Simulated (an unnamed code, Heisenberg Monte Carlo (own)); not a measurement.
# MnF3: a mean-field model with two kinds of site, by hand

MnF3 holds two kinds of magnetic site. Work out the mean-field ordering temperature by hand from the computed couplings, and check the program's value.

Calculated with the unnamed code; LDA with U = 4 eV on Mn d; plane-wave spin-polarised DFT, collinear, default PAW files, exchange couplings from one run's states.

In doubt: couplings from runs with rigid moments are approximate, which bears on exchange couplings and what follows from them.

## 1. The starting structure

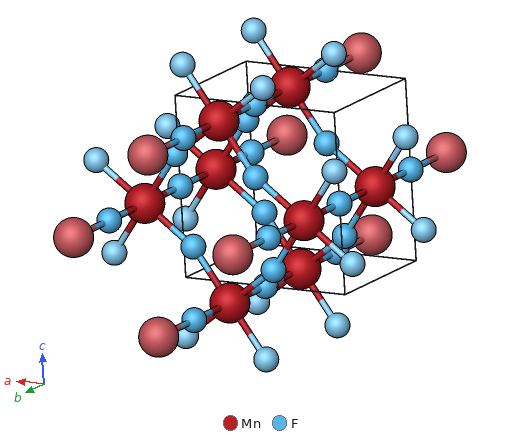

The starting structure, seen from a free direction (manganese red, fluorine blue). 1×2×1 cells are drawn. Some periodic images of atoms are drawn too.

## 2. Given

Contents of input.yaml:

```yaml
crystal:
  lattice:
    - [5.3287367692, 0.0, 0.0]
    - [0.0, 3.82871744, 0.0]
    - [-0.0009099417, 0.0, 5.362995982]
  atoms:
    - { symbol: Mn, position: [0.0, 0.5, 0.5], spin: 3.5 }
    - { symbol: Mn, position: [0.5, 0.5, 0.0], spin: 3.4 }
    - { symbol: F, position: [0.0, 0.0, 0.5] }
    - { symbol: F, position: [0.78905626, 0.5, 0.79111172] }
    - { symbol: F, position: [0.70938645, 0.5, 0.28968939] }
    - { symbol: F, position: [0.5, 0.0, 0.0] }
    - { symbol: F, position: [0.29061355, 0.5, 0.71031061] }
    - { symbol: F, position: [0.21094374, 0.5, 0.20888828] }
magnetization:
  spin_polarized: true
kpoints:
  mp_grid: { grid: [6, 8, 6] }
  band_path:
    path:
      - [0.0, 0.0, 0.0]
      - [0.0, 0.5, 0.0]
      - [0.0, 0.5, 0.5]
      - [0.0, 0.0, 0.5]
      - [0.0, 0.0, 0.0]
      - [-0.5, 0.0, 0.5]
      - [-0.5, 0.5, 0.5]
    npoints: 11
hamiltonian:
  xc: lda
  hubbard:
    sites: [{ species: Mn, l: d, u_eff: 4.0, starting_ns: occupation_matrices }]
    projectors: ortho-atomic
scf:
  occupations: { method: fermi_dirac, width: 0.05 }
  lower_state_search: "off"
output:
  write_bands: true
  eigenstates:
    nscf_kmesh: { grid: [8, 10, 8] }
    top_band: c72
    exchange_couplings: { magnetic: [{ species: Mn }] }
checkpoint:
  read: ground.run
```

The run is started by

```console
> dft run input.yaml --threads 4 --pin off --max-ram 8192MiB --backend cpu --events-out ev --progress --plain --runs-dir out
```

Numbers of over 12 decimals in the logs are rounded to 6 here.

Log:

```text
[...]
k-point 0 ↑: bands = [... 32 lower, -0.1376, -0.1034, 0.0420, 0.3464, 0.8698, 0.9264, 0.9288, 1.2985, ... 8 higher]
  k-point 1 ↑: bands = [... 32 lower, -0.0860, -0.0469, 0.1348, 0.6630, 0.8650, 0.8729, 0.9514, 1.4363, ... 8 higher]
  k-point 2 ↑: bands = [... 32 lower, 0.1414, 0.1867, 0.2240, 0.6873, 0.7096, 0.7176, 1.1413, 1.5049, ... 8 higher]
  k-point 99 ↓: bands = [... 32 lower, 6.3756, 6.5025, 6.5310, 6.5368, 6.8150, 6.9274, 6.9561, 6.9627, ... 8 higher]
Occupation matrices written to <dir>
[key lines of the parts left out:]
SCF converged after 15 iterations
Magnetization: 8.0000 μB (40.0000 up, 32.0000 down)
Free energy (F): -12443.047380 eV
Fermi energy:    2.845246 eV
```

Elapsed: 43 min, on 4 threads of Arm Neoverse V2, shared host; peak memory 4.4 GiB; 2.9 h of CPU time.

This run about the ferromagnetic state, at constrained moments, gave the couplings below, with E = −Σ J_ij e_i·e_j over ordered pairs of unit vectors. The magnetic atoms fall into two kinds: Mn(A) (Mn1) and Mn(B) (Mn2). For one atom of each kind the table lists the shells whose term z × |J| reaches 10 % of the larger total from either end (a cut chosen so that the result stays within 4 % of the full sum); s is +1 for parallel and −1 for opposed moments in this state.

| from | to | distance (Å) | z | s | J (meV) | z s J (meV) |
| --- | --- | --- | --- | --- | --- | --- |
| Mn(A) | Mn(A) | 3.83 | 2 | +1 | 22.6 | 45.2 |
| Mn(A) | Mn(B) | 3.78 | 4 | +1 | 20.3 | 81.2 |
| Mn(B) | Mn(A) | 3.78 | 4 | +1 | 20.3 | 81.2 |
| Mn(B) | Mn(B) | 3.83 | 2 | +1 | 23.2 | 46.4 |

## 3. The molecular fields

Let m_A and m_B be the thermal means along each atom's own direction. Each pair counts twice, so an atom of kind a feels h_a = 2 Σ_b M_ab m_b, with M_ab the sum of z s J from a to the atoms of kind b. For classical unit spins m_a ≈ h_a/(3 k_BT) near the transition, so order sets in where k_BT = (2/3) λ, with λ the largest eigenvalue of M.

| M (meV) | to Mn(A) | to Mn(B) |
| --- | --- | --- |
| from Mn(A) | 45.2 | 81.2 |
| from Mn(B) | 81.2 | 46.4 |

λ = (M_AA + M_BB)/2 + √[((M_AA − M_BB)/2)² + M_AB M_BA] = 45.8 + √[(-0.6000)² + 6593] = 127 meV, so T = 2 × 127.0 / (3 × 0.08617) = 983 K. The program, with all shells, gives 1012 K.

## 4. Results

```json
{
  "largest eigenvalue of M": "127 meV",
  "mean-field temperature by hand": "983 K",
  "mean-field temperature of the program": "1012 K"
}
```

In words: The 2 × 2 matrix gives a mean-field temperature of 983 K, 2.9 % from the program's value. The eigenvector has m_B/m_A = 1.0: just below the transition both kinds order alike. With fluctuations the other estimates are 681 K by Tyablikov, 705 K by Monte Carlo (own code), smoothed heat-capacity peak and 783 K by its susceptibility peak.

To bear in mind: On simple test lattices, Monte Carlo cells of this size put the heat-capacity peak about 5 % under the transition. In sibling runs with other settings (the kind of rotation; 1 of 1 at rigid moments) this order has 1073 K in mean field. This exercise is set only for crystals whose listed pairs give the program's mean-field value within 4 %, so that agreement is no test of the method. Temperatures are for classical spins of fixed length. The cell is a computed entry of a database, at its computed volume; whether it is the phase that this substance takes at low temperature was not checked, so the results belong to this structure alone. The program's own search for lower states was off in the run that this rests on. This state has no gap, for one spin at least. Whether the real crystal is a metal was not checked: correlation or a distortion that this level or cell lacks can open a gap in such compounds, and a U can create order in a metal.

[Logs and program files are shortened in this print: banners, set-up blocks, solver, clock and traceback lines can be left out without a mark of their own.]

[Logs are printed without paths, hosts, clocks, repeated set-up lines and the standing remarks that a program may print on its own settings, such as how far it seeks lower states.]

[Hosts, paths, dates, database ids (printed as entryN), source tags and the programs' standing remarks are cut or masked in the printed files.]

[Where a cell is said to come from a database of computed structures, the database is the Materials Project.]
